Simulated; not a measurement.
## Run report: C2H10Si, geometry relaxation

- system: C2H10Si
- method: RKS PBE-D4/def2-SVP

Figures and captions count atoms from 1; the log counts them from 0 in places.

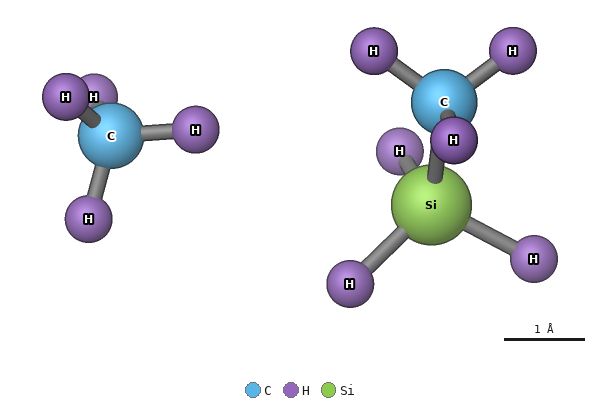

**Figure 1.** The input geometry (ball-and-stick view, seen at a tilt). Bond lengths as drawn: C–H 1.08 to 1.09 Å, C–Si 1.90 Å and H–Si 1.46 to 1.47 Å.

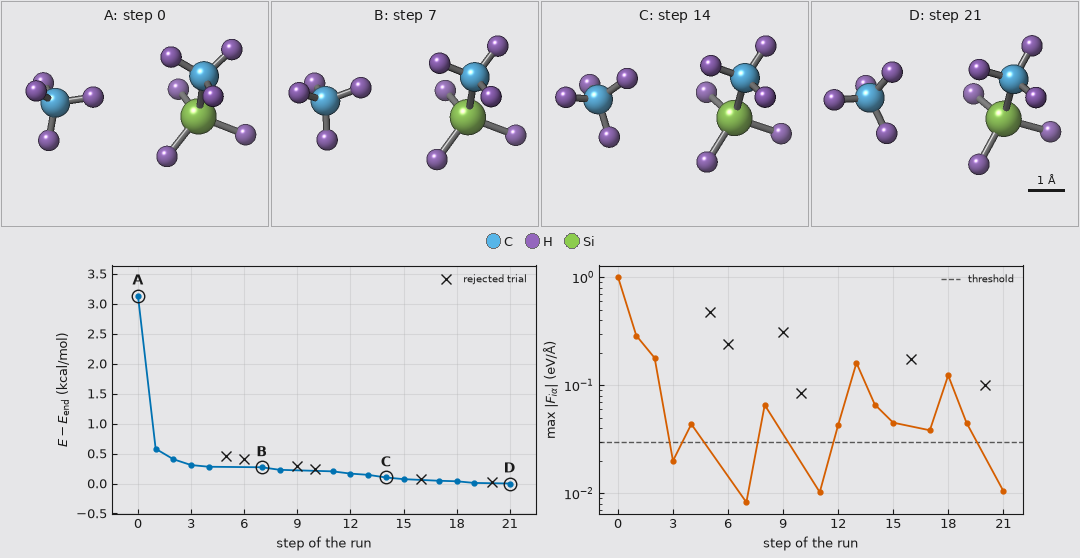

**Figure 2.** Frames of the relaxation (ball-and-stick view, seen at a tilt) above the curves, on which the letters mark them (the first geometry is step 0 here and step 1 in the log).

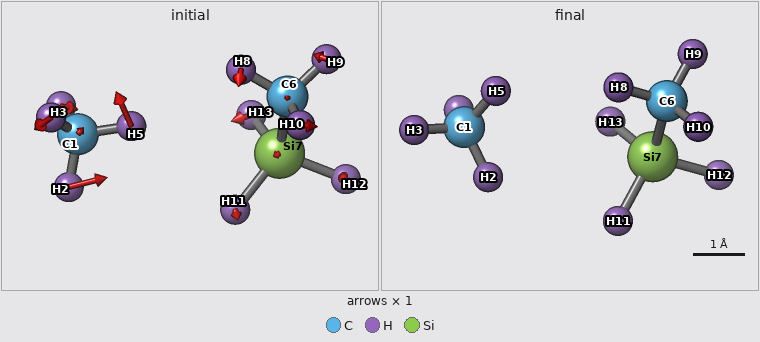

**Figure 3.** Before (left) and after (right) the relaxation, at one scale (ball-and-stick view, seen at a tilt). The red arrows give the displacements, at true length. Over 21 geometry steps the energy falls by 3.14 kcal/mol. Largest force component: 1 eV/Å at the start, 0.011 eV/Å at the end. The line search rejected the trial steps at points 5, 6, 9, 10, 16, 20 (counted from 0) and went back. The largest move after the best rigid fit is that of H5, 0.85 Å. By element the largest moves are H 0.85 Å, C 0.19 Å, Si 0.16 Å. Distances before and after: Si7–H11 1.464 → 1.506 Å, Si7–H13 1.465 → 1.506 Å, C1–H2 1.082 → 1.106 Å, C6–H10 1.087 → 1.109 Å. (Atoms are counted from 1 in the order of the input.)

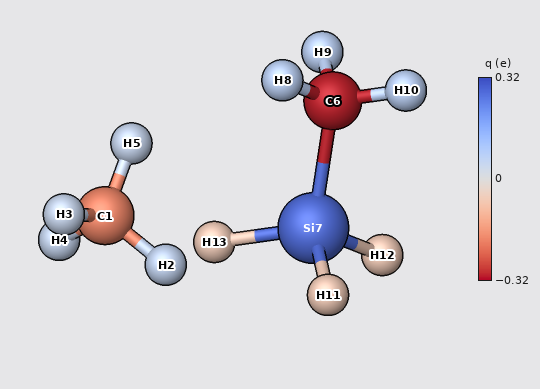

**Figure 4.** Mulliken charges, as the colour of each atom (ball-and-stick view, seen at a tilt; atoms are numbered from 1 in the order of the input; Mulliken charges depend strongly on the basis). By element: C −0.30 to −0.19, H −0.06 to +0.07 and Si +0.27 e.

The input that produced these results follows, with the program's output.

Input file:
```yaml
crystal:
  periodic: [false, false, false]
  atoms:
    - {symbol: C, position_ang: [0.079800, 0.058600, -2.519300]}
    - {symbol: H, position_ang: [-0.547800, 0.912300, -2.737800]}
    - {symbol: H, position_ang: [1.016500, 0.153200, -3.053100]}
    - {symbol: H, position_ang: [-0.423800, -0.847300, -2.830100]}
    - {symbol: H, position_ang: [0.269300, 0.017500, -1.455000]}
    - {symbol: C, position_ang: [0.917600, -0.188200, 1.668000]}
    - {symbol: Si, position_ang: [-0.948000, 0.103500, 1.487300]}
    - {symbol: H, position_ang: [1.350500, -0.599100, 0.759500]}
    - {symbol: H, position_ang: [1.128100, -0.887400, 2.472800]}
    - {symbol: H, position_ang: [1.442600, 0.736700, 1.891300]}
    - {symbol: H, position_ang: [-1.183700, 1.213800, 0.563400]}
    - {symbol: H, position_ang: [-1.519300, 0.434700, 2.792400]}
    - {symbol: H, position_ang: [-1.581600, -1.108400, 0.960500]}
basis:
  gaussian: {orbitals: def2-SVP}
hamiltonian: {xc: pbe, dispersion: d4}
relax: {f_tol: 0.03, max_steps: 250}
```

Command:
```bash
dft run in.yaml --threads 4 --pin off --events-out ev --progress --plain --max-ram 9574MiB
```

Output:
```
Functional definition: PBE
  name "PBE"
  cite "Perdew, Burke & Ernzerhof, Phys. Rev. Lett. 77, 3865 (1996) doi:10.1103/PhysRevLett.77.3865"
  parent pbe
  parameter kappa = 0.804
  parameter beta = 0.06672455060314922
  exchange = pbe_x(kappa = kappa, mu = beta*pi^2/3)
  correlation = pbe_c(beta = beta)
1092 factors; their error is unknown
mean field evaluation 1: about -10090.5446 eV, gradient 7.0e1 eV
mean field evaluation 2: about -10076.8558 eV, gradient 9.4e1 eV
mean field evaluation 4: about -10102.7476 eV, gradient 4.7e0 eV
mean field evaluation 8: about -10102.7509 eV, gradient 4.2e-2 eV
mean field -10102.75086407 eV, -371.2692463642 hartree, gradient 1.4e-5 eV, S^2 0.000000; 0 other end points of the search recorded, 0 dependent functions left out
the calculation of the forces begins
reference -10102.75090449 eV, -371.2692478494 hartree; 18, 18 occupied and 78, 78 virtual orbitals, 1092 factors
relax step   1: F+E_penalty+E_count = -10102.91261947 eV  Δ(F+E_penalty+E_count) = +0.000e0 eV  max|allowed force component| = 1.012e0 eV/Å  Δτ_max = 0.0000 Å  (25 SCF iters, accepted)
these checks for a lower state are left out or cut short: starts, cluster_reference, orbital_swaps, neighbouring_geometries, increment
1092 factors; their error is unknown
mean field evaluation 16: about -10102.8851 eV, gradient 3.2e0 eV
mean field -10102.86227460 eV, -371.2733406255 hartree, gradient 1.5e-5 eV, S^2 0.000000; 0 other end points of the search recorded, 0 dependent functions left out
[... from here on the field's lines of each further geometry are left out, up to the last ...]
relax step   2: F+E_penalty+E_count = -10103.02345752 eV  Δ(F+E_penalty+E_count) = -1.108e-1 eV  max|allowed force component| = 2.890e-1 eV/Å  Δτ_max = 0.0673 Å  (27 SCF iters, accepted)
relax step   3: F+E_penalty+E_count = -10103.03102515 eV  Δ(F+E_penalty+E_count) = -7.568e-3 eV  max|allowed force component| = 1.796e-1 eV/Å  Δτ_max = 0.1223 Å  (25 SCF iters, accepted)
relax step   4: F+E_penalty+E_count = -10103.03523647 eV  Δ(F+E_penalty+E_count) = -4.211e-3 eV  max|allowed force component| = 2.005e-2 eV/Å  Δτ_max = 0.0638 Å  (27 SCF iters, accepted)
relax step   5: F+E_penalty+E_count = -10103.03647119 eV  Δ(F+E_penalty+E_count) = -1.235e-3 eV  max|allowed force component| = 4.382e-2 eV/Å  Δτ_max = 0.0762 Å  (26 SCF iters, accepted)
relax step   6: F+E_penalty+E_count = -10103.02850553 eV  Δ(F+E_penalty+E_count) = +7.966e-3 eV  max|allowed force component| = 4.758e-1 eV/Å  Δτ_max = 0.1965 Å  (25 SCF iters, rejected (line search))
relax step   7: F+E_penalty+E_count = -10103.03119544 eV  Δ(F+E_penalty+E_count) = +5.276e-3 eV  max|allowed force component| = 2.411e-1 eV/Å  Δτ_max = 0.0212 Å  (28 SCF iters, rejected (line search))
relax step   8: F+E_penalty+E_count = -10103.03684828 eV  Δ(F+E_penalty+E_count) = -3.771e-4 eV  max|allowed force component| = 8.286e-3 eV/Å  Δτ_max = 0.0105 Å  (28 SCF iters, accepted)
relax step   9: F+E_penalty+E_count = -10103.03868977 eV  Δ(F+E_penalty+E_count) = -1.841e-3 eV  max|allowed force component| = 6.586e-2 eV/Å  Δτ_max = 0.0960 Å  (25 SCF iters, accepted)
relax step  10: F+E_penalty+E_count = -10103.03606634 eV  Δ(F+E_penalty+E_count) = +2.623e-3 eV  max|allowed force component| = 3.117e-1 eV/Å  Δτ_max = 0.1468 Å  (26 SCF iters, rejected (line search))
relax step  11: F+E_penalty+E_count = -10103.03832008 eV  Δ(F+E_penalty+E_count) = +3.697e-4 eV  max|allowed force component| = 8.558e-2 eV/Å  Δτ_max = 0.0734 Å  (26 SCF iters, rejected (line search))
relax step  12: F+E_penalty+E_count = -10103.03980201 eV  Δ(F+E_penalty+E_count) = -1.112e-3 eV  max|allowed force component| = 1.028e-2 eV/Å  Δτ_max = 0.0358 Å  (27 SCF iters, accepted)
relax step  13: F+E_penalty+E_count = -10103.04142160 eV  Δ(F+E_penalty+E_count) = -1.620e-3 eV  max|allowed force component| = 4.283e-2 eV/Å  Δτ_max = 0.0732 Å  (26 SCF iters, accepted)
relax step  14: F+E_penalty+E_count = -10103.04232670 eV  Δ(F+E_penalty+E_count) = -9.051e-4 eV  max|allowed force component| = 1.615e-1 eV/Å  Δτ_max = 0.1106 Å  (25 SCF iters, accepted)
relax step  15: F+E_penalty+E_count = -10103.04421874 eV  Δ(F+E_penalty+E_count) = -1.892e-3 eV  max|allowed force component| = 6.650e-2 eV/Å  Δτ_max = 0.0433 Å  (27 SCF iters, accepted)
relax step  16: F+E_penalty+E_count = -10103.04542935 eV  Δ(F+E_penalty+E_count) = -1.211e-3 eV  max|allowed force component| = 4.522e-2 eV/Å  Δτ_max = 0.0616 Å  (26 SCF iters, accepted)
relax step  17: F+E_penalty+E_count = -10103.04535580 eV  Δ(F+E_penalty+E_count) = +7.355e-5 eV  max|allowed force component| = 1.765e-1 eV/Å  Δτ_max = 0.1412 Å  (25 SCF iters, rejected (line search))
relax step  18: F+E_penalty+E_count = -10103.04660801 eV  Δ(F+E_penalty+E_count) = -1.179e-3 eV  max|allowed force component| = 3.844e-2 eV/Å  Δτ_max = 0.0692 Å  (26 SCF iters, accepted)
relax step  19: F+E_penalty+E_count = -10103.04697537 eV  Δ(F+E_penalty+E_count) = -3.674e-4 eV  max|allowed force component| = 1.238e-1 eV/Å  Δτ_max = 0.0976 Å  (25 SCF iters, accepted)
relax step  20: F+E_penalty+E_count = -10103.04817796 eV  Δ(F+E_penalty+E_count) = -1.203e-3 eV  max|allowed force component| = 4.507e-2 eV/Å  Δτ_max = 0.0284 Å  (27 SCF iters, accepted)
relax step  21: F+E_penalty+E_count = -10103.04732112 eV  Δ(F+E_penalty+E_count) = +8.568e-4 eV  max|allowed force component| = 1.005e-1 eV/Å  Δτ_max = 0.0500 Å  (27 SCF iters, rejected (line search))
the calculation of the forces begins
reference -10102.87920125 eV, -371.2739626684 hartree; 18, 18 occupied and 78, 78 virtual orbitals, 1092 factors
relax step  22: F+E_penalty+E_count = -10103.04859740 eV  Δ(F+E_penalty+E_count) = -4.194e-4 eV  max|allowed force component| = 1.060e-2 eV/Å  Δτ_max = 0.0244 Å  (27 SCF iters, accepted)
1092 factors; their error is unknown
mean field -10102.87916235 eV, -371.2739612389 hartree, gradient 1.5e-5 eV, S^2 0.000000; 1 other end points of the search recorded, 0 dependent functions left out
the calculation of the forces begins
reference -10102.87920125 eV, -371.2739626684 hartree; 18, 18 occupied and 78, 78 virtual orbitals, 1092 factors
Total energy: -10103.04863630 eV, -371.2801892917 hartree
Atom 0 at     0.112890    -0.085960    -2.390415 Å, force     0.000127    -0.001966     0.000136 eV/Å
Atom 1 at    -0.341101     0.821587    -1.950800 Å, force     0.002973     0.000194     0.000749 eV/Å
Atom 2 at     0.518816     0.150693    -3.391614 Å, force    -0.001970     0.000034     0.000488 eV/Å
Atom 3 at    -0.656398    -0.875463    -2.478067 Å, force     0.001219     0.001996     0.003085 eV/Å
Atom 4 at     0.931639    -0.443366    -1.738082 Å, force     0.001471    -0.001937    -0.001824 eV/Å
Atom 5 at     0.903138    -0.091750     1.655334 Å, force    -0.000254    -0.001741    -0.002185 eV/Å
Atom 6 at    -0.941210     0.184611     1.344006 Å, force    -0.000773    -0.000226     0.010596 eV/Å
Atom 7 at     1.461754    -0.146536     0.699670 Å, force     0.000158     0.001390    -0.002684 eV/Å
Atom 8 at     1.069026    -1.039114     2.206838 Å, force     0.001382     0.001297    -0.002128 eV/Å
Atom 9 at     1.329988     0.735529     2.257235 Å, force    -0.001601     0.001703    -0.000661 eV/Å
Atom 10 at    -1.176095     1.474247     0.602409 Å, force     0.002252    -0.002416    -0.003022 eV/Å
Atom 11 at    -1.688490     0.257859     2.650143 Å, force    -0.003413    -0.002129     0.000866 eV/Å
Atom 12 at    -1.523759    -0.942437     0.533245 Å, force    -0.001570     0.003803    -0.003417 eV/Å
Dipole moment:     0.162044    -0.026491     0.007723 e Å
```

Trajectory as extended XYZ (Å, eV, eV/Å), 8 of the 22 frames kept, from step=1 to step=22:
```
13
Properties=species:S:1:pos:R:3:forces:R:3 step=1 energy=-10102.91262
C     0.0798    0.0586   -2.5193   -0.0016  -0.0115  -0.0229
H    -0.5478    0.9123   -2.7378   -0.4869   0.6622  -0.1596
H     1.0165    0.1532   -3.0531    0.7187   0.0683  -0.3946
H    -0.4238   -0.8473   -2.8301   -0.3863  -0.6979  -0.2386
H     0.2693    0.0175   -1.4550    0.1612  -0.0278   0.8114
C     0.9176   -0.1882    1.6680   -0.6621   0.0973  -0.0605
Si   -0.9480    0.1035    1.4873    1.0116  -0.1720   0.0328
H     1.3505   -0.5991    0.7595    0.2362  -0.2616  -0.6614
H     1.1281   -0.8874    2.4728    0.0913  -0.5029   0.5647
H     1.4426    0.7367    1.8913    0.3107   0.6712   0.1711
H    -1.1837    1.2138    0.5634   -0.2082   0.5808  -0.4879
H    -1.5193    0.4347    2.7924   -0.3816   0.1797   0.6894
H    -1.5816   -1.1084    0.9605   -0.4030  -0.5857  -0.2441
13
Properties=species:S:1:pos:R:3:forces:R:3 step=4 energy=-10103.03524
C     0.0947    0.0184   -2.5321    0.0043  -0.0097  -0.0019
H    -0.5571    0.9096   -2.5897   -0.0028   0.0014   0.0096
H     0.9527    0.1415   -3.2190   -0.0021  -0.0021  -0.0003
H    -0.4823   -0.8809   -2.8170   -0.0037   0.0002  -0.0039
H     0.4659   -0.0980   -1.4970    0.0029   0.0058   0.0000
C     0.9210   -0.1638    1.6851    0.0058   0.0005  -0.0199
Si   -0.9371    0.1259    1.4859   -0.0092   0.0021   0.0201
H     1.3895   -0.4141    0.7119    0.0101   0.0015   0.0014
H     1.1165   -1.0015    2.3842   -0.0061  -0.0033   0.0014
H     1.4213    0.7414    2.0836   -0.0014   0.0040   0.0034
H    -1.2092    1.2818    0.5601    0.0065   0.0002  -0.0018
H    -1.5639    0.4372    2.8200   -0.0063  -0.0013  -0.0028
H    -1.6119   -1.0976    0.9240    0.0020   0.0005  -0.0054
13
Properties=species:S:1:pos:R:3:forces:R:3 step=7 energy=-10103.03119 accepted=F
C     0.0914    0.0053   -2.5205   -0.0058   0.0065  -0.0019
H    -0.5573    0.9015   -2.5091    0.0125  -0.0171   0.0071
H     0.9054    0.1452   -3.2565   -0.0113  -0.0018   0.0106
H    -0.5089   -0.8819   -2.7957    0.0004   0.0051   0.0011
H     0.5266   -0.1447   -1.5146    0.0033   0.0030  -0.0100
C     0.9217   -0.1567    1.7030   -0.0271   0.0242  -0.1894
Si   -0.9341    0.1343    1.4535    0.0226  -0.0327   0.2411
H     1.3907   -0.3772    0.7236    0.1023  -0.0135  -0.0053
H     1.1253   -1.0119    2.3776   -0.0810  -0.0062   0.0059
H     1.4180    0.7402    2.1241   -0.0288   0.0215   0.0027
H    -1.2036    1.3111    0.5544    0.0484  -0.0143  -0.0259
H    -1.5709    0.4173    2.7884   -0.0654   0.0145  -0.0016
H    -1.6042   -1.0826    0.8716    0.0299   0.0109  -0.0343
13
Properties=species:S:1:pos:R:3:forces:R:3 step=10 energy=-10103.03607 accepted=F
C     0.0783   -0.0357   -2.4593    0.1372   0.1323   0.1000
H    -0.5445    0.8681   -2.2631    0.1999  -0.2156  -0.0657
H     0.7660    0.1498   -3.3171   -0.1787  -0.0015   0.2305
H    -0.5863   -0.8875   -2.7032    0.0469   0.0206   0.0508
H     0.6797   -0.2750   -1.5479   -0.2053   0.0596  -0.3117
C     0.9262   -0.1285    1.6890    0.0476   0.0201  -0.0201
Si   -0.9220    0.1577    1.3936   -0.0109  -0.0059   0.0318
H     1.4633   -0.2751    0.7273   -0.0286   0.0050   0.0806
H     1.0881   -1.0301    2.3169   -0.0060   0.0523  -0.0409
H     1.3833    0.7414    2.2088   -0.0460  -0.0757  -0.0450
H    -1.1524    1.3864    0.5508    0.0078  -0.0293   0.0188
H    -1.6326    0.3522    2.7108    0.0083  -0.0047  -0.0442
H    -1.5468   -1.0239    0.6934    0.0278   0.0427   0.0151
13
Properties=species:S:1:pos:R:3:forces:R:3 step=13 energy=-10103.04142
C     0.0762   -0.0301   -2.4673    0.0212   0.0150   0.0123
H    -0.5453    0.8705   -2.3011    0.0250  -0.0283   0.0021
H     0.7785    0.1510   -3.3039   -0.0296  -0.0050   0.0300
H    -0.5772   -0.8888   -2.7103    0.0053   0.0046   0.0044
H     0.6510   -0.2554   -1.5478   -0.0220   0.0094  -0.0428
C     0.9273   -0.1323    1.6910   -0.0095   0.0005   0.0062
Si   -0.9203    0.1542    1.4023    0.0047   0.0023  -0.0053
H     1.4612   -0.2970    0.7334   -0.0039   0.0042   0.0037
H     1.0896   -1.0220    2.3323    0.0029   0.0033  -0.0033
H     1.3858    0.7431    2.1939    0.0001  -0.0062  -0.0017
H    -1.1494    1.3789    0.5568   -0.0001  -0.0005  -0.0007
H    -1.6323    0.3537    2.7152    0.0025  -0.0023  -0.0015
H    -1.5446   -1.0259    0.7054    0.0033   0.0031  -0.0034
13
Properties=species:S:1:pos:R:3:forces:R:3 step=16 energy=-10103.04543
C     0.0804   -0.0585   -2.4254    0.0261   0.0113   0.0091
H    -0.4853    0.8377   -2.1055    0.0283  -0.0301  -0.0121
H     0.6426    0.1660   -3.3529   -0.0281  -0.0038   0.0426
H    -0.6246   -0.8905   -2.6112    0.0120   0.0077   0.0092
H     0.7911   -0.3503   -1.6271   -0.0359   0.0108  -0.0452
C     0.9206   -0.1137    1.6846    0.0001  -0.0017   0.0078
Si   -0.9202    0.1718    1.3589    0.0131  -0.0044  -0.0054
H     1.4811   -0.2274    0.7350   -0.0048   0.0032  -0.0002
H     1.0737   -1.0321    2.2867    0.0024   0.0034  -0.0030
H     1.3575    0.7395    2.2416    0.0015  -0.0028  -0.0004
H    -1.1347    1.4292    0.5590   -0.0062   0.0045   0.0026
H    -1.6671    0.3101    2.6598   -0.0039   0.0018  -0.0002
H    -1.5148   -0.9821    0.5963   -0.0045   0.0001  -0.0047
13
Properties=species:S:1:pos:R:3:forces:R:3 step=19 energy=-10103.04697
C     0.1045   -0.0840   -2.3938    0.0633   0.0202   0.0189
H    -0.3819    0.8214   -1.9758    0.0655  -0.0815  -0.0576
H     0.5493    0.1497   -3.3835   -0.0562  -0.0063   0.1214
H    -0.6529   -0.8841   -2.5087    0.0548   0.0313   0.0226
H     0.9052   -0.4259   -1.7032   -0.1238   0.0342  -0.1042
C     0.9075   -0.0953    1.6597    0.0246  -0.0106  -0.0047
Si   -0.9357    0.1839    1.3450   -0.0139   0.0109   0.0066
H     1.4666   -0.1513    0.7035   -0.0091   0.0017   0.0213
H     1.0733   -1.0427    2.2125   -0.0033   0.0211  -0.0124
H     1.3349    0.7333    2.2606   -0.0089  -0.0138  -0.0103
H    -1.1633    1.4734    0.5997    0.0007  -0.0112   0.0022
H    -1.6861    0.2638    2.6496    0.0021  -0.0053  -0.0074
H    -1.5211   -0.9425    0.5343    0.0042   0.0092   0.0037
13
Properties=species:S:1:pos:R:3:forces:R:3 step=22 energy=-10103.04860
C     0.1129   -0.0860   -2.3904    0.0001  -0.0020   0.0001
H    -0.3411    0.8216   -1.9508    0.0030   0.0002   0.0007
H     0.5188    0.1507   -3.3916   -0.0020   0.0000   0.0005
H    -0.6564   -0.8755   -2.4781    0.0012   0.0020   0.0031
H     0.9316   -0.4434   -1.7381    0.0015  -0.0019  -0.0018
C     0.9031   -0.0917    1.6553   -0.0003  -0.0017  -0.0022
Si   -0.9412    0.1846    1.3440   -0.0008  -0.0002   0.0106
H     1.4618   -0.1465    0.6997    0.0002   0.0014  -0.0027
H     1.0690   -1.0391    2.2068    0.0014   0.0013  -0.0021
H     1.3300    0.7355    2.2572   -0.0016   0.0017  -0.0007
H    -1.1761    1.4742    0.6024    0.0023  -0.0024  -0.0030
H    -1.6885    0.2579    2.6501   -0.0034  -0.0021   0.0009
H    -1.5238   -0.9424    0.5332   -0.0016   0.0038  -0.0034
```

Results in brief:

| quantity | value |
| --- | --- |
| outcome | converged |
| total energy | −10103.0486 eV |
| mean-field energy | −10102.8792 eV |
| dispersion energy | −0.1694 eV |
| SCF solution under orbital rotations | stable |
| largest force (length of the vector) at the end | 0.011 eV/Å |
| dipole moment | 0.79 D |
| hardware | 4 threads of Intel Xeon @ 2.90GHz, 15 GiB of memory available, shared host |
| wall time | 23 s (CPU time 77 s) |
| peak memory | 0.15 GiB |
